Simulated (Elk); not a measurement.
# Does BaFeO3 carry moments in Elk?

Wanted: the moments of BaFeO3 and the energy gained by spin polarisation.

Calculated with Elk 11.2.3 (patched build); PBE with U = 4.50 eV on Fe d; all-electron APW+lo, Dirac cores, scalar-relativistic bands.

The database entry behind the starting cell differs from later determinations by our own check (an axis about 1.3 % long against later determinations), so it need not match the best structure at ambient conditions.

## Step 1: Set-up

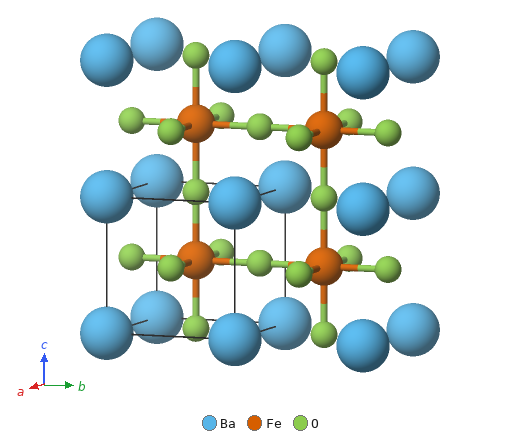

The starting structure, seen slightly off an axis (barium blue, iron orange, oxygen green). 1×2×2 cells are drawn. Some periodic images of atoms are drawn too.

## Step 2: Order 1, typed as ferro +

The parallel start comes first: it fits the smallest cell, keeps the most symmetry and shows whether parallel moments form. A Hubbard term is added for the open shell, at a value in common use.

Moments are seeded by fields in the spheres (the last three columns under atoms), set against the wanted direction and reduced each loop.

Contents of elk.in:

```
tasks
  0
  33
  73

xctype
  20

rgkmax
  7.0

nempty
  12

swidth
  0.003675

reducebf
  0.6

epsengy
  1e-05

maxscl
  100

lmaxi
  3

spinpol
  .true.

sppath
  './'

avec
  7.59669902100 0.00000000000 0.00000000000
  0.00000000000 7.59669902100 0.00000000000
  0.00000000000 0.00000000000 7.59669902100

atoms
  3
  'Ba.in'
  1
  0.0000000000 0.0000000000 0.0000000000   0.000000 0.000000 0.000000
  'Fe.in'
  1
  0.5000000000 0.5000000000 0.5000000000   0.000000 0.000000 -0.400000
  'O.in'
  3
  0.5000000000 0.5000000000 0.0000000000   0.000000 0.000000 0.000000
  0.0000000000 0.5000000000 0.5000000000   0.000000 0.000000 0.000000
  0.5000000000 0.0000000000 0.5000000000   0.000000 0.000000 0.000000

ngridk
  8 8 8

dft+u
  1 1
  2 2 0.165372 0.000000

plot3d
  0 0 0
  1 0 0
  0 1 0
  0 0 1
  21 21 21
```

Launch:

```console
> OMP_NUM_THREADS=2 elk
```

Numbers of over 12 decimals in the logs are rounded to 6 here.

What it wrote:

```text
Warning(gndstate): forces or DFT+U at lmaxo under 8 : 6
  [figures from our tests cut]: type lmaxo 8 and lmaxapw 10

--- INFO.OUT ---
┌─────────────────────────┐
│ Elk code version 11.2.3 │
└─────────────────────────┘

All units are atomic (Hartree, Bohr, etc.)

┌─────────────────────────────────────────────────┐
│ Ground-state run starting from atomic densities │
└─────────────────────────────────────────────────┘

Lattice vectors :
   7.596699021       0.000000000       0.000000000
   0.000000000       7.596699021       0.000000000
   0.000000000       0.000000000       7.596699021

Reciprocal lattice vectors :
  0.8270941484       0.000000000       0.000000000
   0.000000000      0.8270941484       0.000000000
   0.000000000       0.000000000      0.8270941484

Unit cell volume      :    438.4042548
Brillouin zone volume :   0.5658024774

Muffin-tin inner radius fraction :   0.1000000000E-01

Nuclei treated as point charges

Species : 1 (Ba)
 parameters loaded from : Ba.in
 name : barium
 nuclear charge    :   -56.00000000
 electronic charge :    56.00000000
 atomic mass :    250331.8071
 muffin-tin radius :    2.800000000
 number of radial points in muffin-tin :   1393
 inner part over the whole radius :   0.9950032293E-02
 number on inner part of muffin-tin    :    996
 approximate nuclear radius :   0.9171481901E-04
 number of mesh points to nuclear radius :    504
 atomic positions (lattice), magnetic fields (Cartesian) :
  1 :   0.00000000  0.00000000  0.00000000    0.00000000  0.00000000  0.00000000

Species : 2 (Fe)
 parameters loaded from : Fe.in
 name : iron
 nuclear charge    :   -26.00000000
 electronic charge :    26.00000000
 atomic mass :    101799.2075
 muffin-tin radius :    2.141914006
 number of radial points in muffin-tin :    993
 inner part over the whole radius :   0.9919286542E-02
 number on inner part of muffin-tin    :    698
 approximate nuclear radius :   0.7160107270E-04
 number of mesh points to nuclear radius :    334
 atomic positions (lattice), magnetic fields (Cartesian) :
  1 :   0.50000000  0.50000000  0.50000000    0.00000000  0.00000000 -0.40000000

Species : 3 (O)
 parameters loaded from : O.in
 name : oxygen
 nuclear charge    :   -8.000000000
 electronic charge :    8.000000000
 atomic mass :    29165.12205
 muffin-tin radius :    1.606435505
 number of radial points in muffin-tin :    593
 inner part over the whole radius :   0.9821042156E-02
 number on inner part of muffin-tin    :    406
 approximate nuclear radius :   0.5115538663E-04
 number of mesh points to nuclear radius :    174
 atomic positions (lattice), magnetic fields (Cartesian) :
  1 :   0.50000000  0.50000000  0.00000000    0.00000000  0.00000000  0.00000000
  2 :   0.00000000  0.50000000  0.50000000    0.00000000  0.00000000  0.00000000
  3 :   0.50000000  0.00000000  0.50000000    0.00000000  0.00000000  0.00000000

Total number of atoms per unit cell :    5
Total muffin-tin volume :    185.2095994
 ratio of muffin-tin to unit cell volume :   0.4224630518

Spin treatment :
 spin-polarised
 global magnetic field (Cartesian) :    0.000000000       0.000000000       0.000000000
 collinear magnetisation in z-direction

Number of Bravais lattice symmetries :   48
Number of crystal symmetries         :   48
Crystal has inversion symmetry
Real symmetric eigensolver will be used

k-point grid :      8     8     8
k-point offset :    0.000000000       0.000000000       0.000000000
k-point set is reduced with full crystal symmetry group
Total number of k-points :       35

Muffin-tin radius times maximum |G+k| :    7.000000000
 using average radius
Maximum |G+k| for APW functions       :    3.585617181
Maximum (1/2)|G+k|²                   :    6.428325284
Maximum |G| for potential and density :    12.00000000
Constant for pseudocharge density :    8
 order of it for each species :   15  15  15
 order of it for pair densities of each species (exact exchange by exxq0 0: 15) :   15  12   5
Radial integration step length :    1

G-vector grid sizes :     30    30    30
Number of G-vectors :    12893

Maximum angular momentum used for
 APW functions            :    8
 outer part of muffin-tin :    6
 inner part of muffin-tin :    3

Total nuclear charge    :   -106.0000000
Total core charge       :    52.00000000
Total valence charge    :    54.00000000
Total excess charge     :    0.000000000
Total electronic charge :    106.0000000

Effective Wigner radius, rₛ :   0.9957724243

Number of empty states         :     60
Total number of valence states :    176
Total number of core states    :     52

Third-order local-orbitals added for an l without core states : T
Total number of local-orbitals :     65

Exchange-correlation functional :     20     0     0
 Perdew-Burke-Ernzerhof, Phys. Rev. Lett. 77, 3865 (1996)
 gradient requirement :    1
 generalised gradient approximation (GGA)

DFT+U calculation
 fully localised limit (FLL)
 see Phys. Rev. B 52, R5467 (1995)
 species : 2 (Fe), l = 2, U =   0.16537200, J =   0.00000000

Smearing type :    3
 Fermi-Dirac
Smearing width :   0.3675000000E-02
Effective electronic temperature (K) :    1160.473216

Mixing type :    3
 Broyden mixing, J. Phys. A: Math. Gen. 17, L317 (1984)

Kohn-Sham potential initialised from atomic data

┌──────────────────────────────┐
│ Self-consistent loop started │
└──────────────────────────────┘

┌─────────────────┐
│ Loop number : 1 │
└─────────────────┘

Energies :
 Fermi                       :     0.144488
 sum of occupied eigenvalues :     -5867.5857962135
 electron kinetic            :      10197.273055438
 core electron kinetic       :      9748.5345414961
 Coulomb                     :     -19556.087594041
 Coulomb potential           :     -15703.196388811
 nuclear-nuclear             :     -1027.0915150280
 electron-nuclear            :     -21375.624064898
 Hartree                     :      2846.6279858853
 Madelung                    :     -11704.489399635
 xc potential                :     -361.47397380722
 xc effective B-field        :    -0.280686
 external B-field            :      0.000000
 exchange                    :     -274.71311709198
 correlation                 :     -5.050374
 DFT+U                       :     0.273693
 electron entropic           :    -0.11104204827008E-02
 total energy                :     -9638.3054471637
 (external B-field energy excluded from total)

Density of states at Fermi energy :    22.90981731
 (states/Hartree/unit cell)

Estimated indirect band gap :   0.4988254094E-02
 from k-point 4 to k-point 5
Estimated direct band gap   :   0.8423235833E-02
 at k-point 4

Charges :
 core                        :    52.00000000
[...]
atom 3                    :   0.4994234767E-01
 total in muffin-tins        :    3.733104325
 total moment                :    3.948993833

┌─────────────────┐
│ Loop number : 2 │
└─────────────────┘

Energies :
 Fermi                       :     0.129167
 sum of occupied eigenvalues :     -5867.7903615823
 electron kinetic            :      10194.206995020
 core electron kinetic       :      9746.4733343232
 Coulomb                     :     -19556.567445787
 Coulomb potential           :     -15703.052382251
 nuclear-nuclear             :     -1027.0915150280
 electron-nuclear            :     -21376.721979480
 Hartree                     :      2847.2460487209
 Madelung                    :     -11705.041254662
 xc potential                :     -358.63569859119
 xc effective B-field        :    -0.313687
 external B-field            :      0.000000
 exchange                    :     -274.77706042956
 correlation                 :     -5.048412
 DFT+U                       :     0.284396
 electron entropic           :    -0.79675696249658E-03
 total energy                :     -9641.9023237513
 (external B-field energy excluded from total)

Density of states at Fermi energy :    18.14069606
 (states/Hartree/unit cell)

Estimated indirect band gap :   0.5273752594E-02
 from k-point 4 to k-point 5
Estimated direct band gap   :   0.2770795788E-01
 at k-point 20

Charges :
 core                        :    52.00000000
 valence                     :    54.00000000
 interstitial                :    6.597982738
 muffin-tins (core leakage)
  species : 1 (Ba)
   atom 1                    :    53.61873794     (  0.5188756667E-05)
  species : 2 (Fe)
   atom 1                    :    22.86929706     ( -0.2192825583E-06)
  species : 3 (O)
   atom 1                    :    7.637994088     ( -0.1718993725E-06)
   atom 2                    :    7.637994088     ( -0.1718993725E-06)
   atom 3                    :    7.637994088     ( -0.1718993725E-06)
 total in muffin-tins        :    99.40201726
 total calculated charge     :    105.9995418
 total charge                :    106.0000000
 error                       :   0.4581681277E-03

Moments :
 interstitial                :   0.1842510519
 muffin-tins
  species : 1 (Ba)
   atom 1                    :   0.3915051104E-02
  species : 2 (Fe)
   atom 1                    :    3.781275660
  species : 3 (O)
   atom 1                    :   0.1016811859E-01
   atom 2                    :   0.1016811859E-01
   atom 3                    :   0.1016811859E-01
 total in muffin-tins        :    3.815695067
 total moment                :    3.999946119

RMS change in Kohn-Sham potential (target) :    2.709022659     (  0.1000000000E-05)
Absolute change in total energy (target)   :    3.596876588     (  0.1000000000E-04)

[... loops 3 to 24 left out ...]

┌──────────────────┐
│ Loop number : 25 │
└──────────────────┘

Energies :
 Fermi                       :     0.236952
 sum of occupied eigenvalues :     -5853.9809710127
 electron kinetic            :      10203.376934307
 core electron kinetic       :      9748.0219728243
 Coulomb                     :     -19561.741762940
 Coulomb potential           :     -15692.669353974
 nuclear-nuclear             :     -1027.0915150280
 electron-nuclear            :     -21397.101483936
 Hartree                     :      2862.4512360242
 Madelung                    :     -11715.407085953
 xc potential                :     -364.35929434390
 xc effective B-field        :    -0.329258
 external B-field            :      0.000000
 exchange                    :     -274.88839300347
 correlation                 :     -5.072150
 DFT+U                       :     0.371432
 electron entropic           :    -0.23873894217722E-02
 total energy                :     -9637.9563268906
 (external B-field energy excluded from total)

Density of states at Fermi energy :    52.29071671
 (states/Hartree/unit cell)

Estimated indirect band gap :   0.7425987795E-03
 from k-point 27 to k-point 15
Estimated direct band gap   :   0.2809385078E-02
 at k-point 31

Charges :
 core                        :    52.00000000
 valence                     :    54.00000000
 interstitial                :    6.833045572
 muffin-tins (core leakage)
  species : 1 (Ba)
   atom 1                    :    53.77059911     (  0.5081638058E-05)
  species : 2 (Fe)
   atom 1                    :    24.05515033     ( -0.2192832280E-06)
  species : 3 (O)
   atom 1                    :    7.113734996     ( -0.1693281932E-06)
   atom 2                    :    7.113734996     ( -0.1693281932E-06)
   atom 3                    :    7.113734996     ( -0.1693281932E-06)
 total in muffin-tins        :    99.16695443
 total calculated charge     :    105.9996942
 total charge                :    106.0000000
 error                       :   0.3058299785E-03

Moments :
 interstitial                :   0.1187801986
 muffin-tins
  species : 1 (Ba)
   atom 1                    :   0.7519956184E-02
  species : 2 (Fe)
   atom 1                    :    3.916333232
  species : 3 (O)
   atom 1                    :   0.6280246028E-01
   atom 2                    :   0.6280246028E-01
   atom 3                    :   0.6280246028E-01
 total in muffin-tins        :    4.112260569
 total moment                :    4.231040767

RMS change in Kohn-Sham potential (target) :   0.2254850310E-06 (  0.1000000000E-05)
Absolute change in total energy (target)   :   0.7962862583E-05 (  0.1000000000E-04)

Convergence targets achieved

┌──────────────────┐
│ Loop number : 26 │
└──────────────────┘

Energies :
 Fermi                       :     0.236952
 sum of occupied eigenvalues :     -5853.9809729462
 electron kinetic            :      10203.376936394
 core electron kinetic       :      9748.0219705195
 Coulomb                     :     -19561.741768793
 Coulomb potential           :     -15692.669348327
 nuclear-nuclear             :     -1027.0915150280
 electron-nuclear            :     -21397.101501274
 Hartree                     :      2862.4512475088
 Madelung                    :     -11715.407094629
 xc potential                :     -364.35930285071
 xc effective B-field        :    -0.329258
 external B-field            :      0.000000
 exchange                    :     -274.88839384624
 correlation                 :     -5.072150
 DFT+U                       :     0.371432
 electron entropic           :    -0.23873984709420E-02
 total energy                :     -9637.9563313201
 (external B-field energy excluded from total)

Density of states at Fermi energy :    52.29094312
 (states/Hartree/unit cell)

Estimated indirect band gap :   0.7427662095E-03
 from k-point 27 to k-point 15
Estimated direct band gap   :   0.2809607138E-02
 at k-point 31

Charges :
 core                        :    52.00000000
 valence                     :    54.00000000
 interstitial                :    6.833045428
 muffin-tins (core leakage)
  species : 1 (Ba)
   atom 1                    :    53.77059900     (  0.5081637298E-05)
  species : 2 (Fe)
   atom 1                    :    24.05515094     ( -0.2192829154E-06)
  species : 3 (O)
   atom 1                    :    7.113734877     ( -0.1693276759E-06)
   atom 2                    :    7.113734877     ( -0.1693276759E-06)
   atom 3                    :    7.113734877     ( -0.1693276759E-06)
 total in muffin-tins        :    99.16695457
 total calculated charge     :    105.9996942
 total charge                :    106.0000000
 error                       :   0.3058302323E-03

Moments :
 interstitial                :   0.1187798085
 muffin-tins
  species : 1 (Ba)
   atom 1                    :   0.7519855718E-02
  species : 2 (Fe)
   atom 1                    :    3.916335768
  species : 3 (O)
   atom 1                    :   0.6280307873E-01
   atom 2                    :   0.6280307873E-01
   atom 3                    :   0.6280307873E-01
 total in muffin-tins        :    4.112264860
 total moment                :    4.231044668

┌──────────────────────────────┐
│ Self-consistent loop stopped │
└──────────────────────────────┘

Warning : forces or DFT+U at lmaxo under 8 : 6

Wrote STATE.OUT
```

Elapsed: 25 min, on 2 threads of Arm Neoverse N1, shared host; peak memory 0.32 GiB; 47 min of CPU time.

Spin moment in the muffin-tin sphere by atom:

| atom | spin moment in the muffin-tin sphere (μB) |
| --- | --- |
| Ba1 | 0.01 |
| Fe2 | 3.92 |
| O3 | 0.06 |
| O4 | 0.06 |
| O5 | 0.06 |

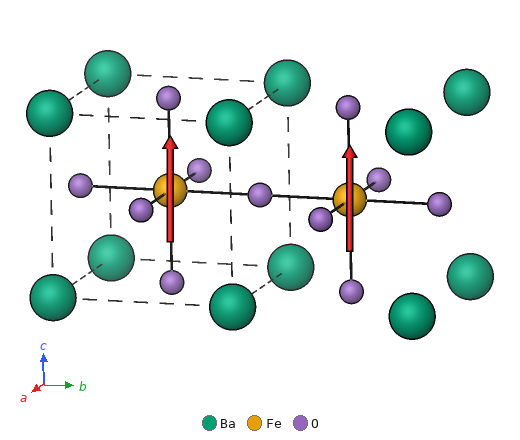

Spin moment in the muffin-tin sphere as arrows, the longest 3.92 μB. Up and down stand for the sign. Arrows give size and sign along the axis of quantisation, drawn up and down the page. 1×2×1 cells are drawn. Some periodic images of atoms are drawn too.

Read from the output:

| Quantity | Value |
| --- | --- |
| density of states at the Fermi level | 1.922 states/eV/cell |
| moment between the spheres | 0.1188 μB |
| magnetization | 4.231 μB |
| final state | ferromagnetic |

After 26 cycles the largest moment stands at 3.92 μB.

[end of part 1 of 2]

[Logs and program files are shortened in this print: banners, set-up blocks, solver, clock and traceback lines can be left out without a mark of their own.]

[Logs are printed without paths, hosts, clocks, repeated set-up lines and the standing remarks that a program may print on its own settings, such as how far it seeks lower states.]

[Hosts, paths, dates, database ids (printed as entryN), source tags and the programs' standing remarks are cut or masked in the printed files.]

[Where a cell is said to come from a database of computed structures, the database is the Materials Project.]
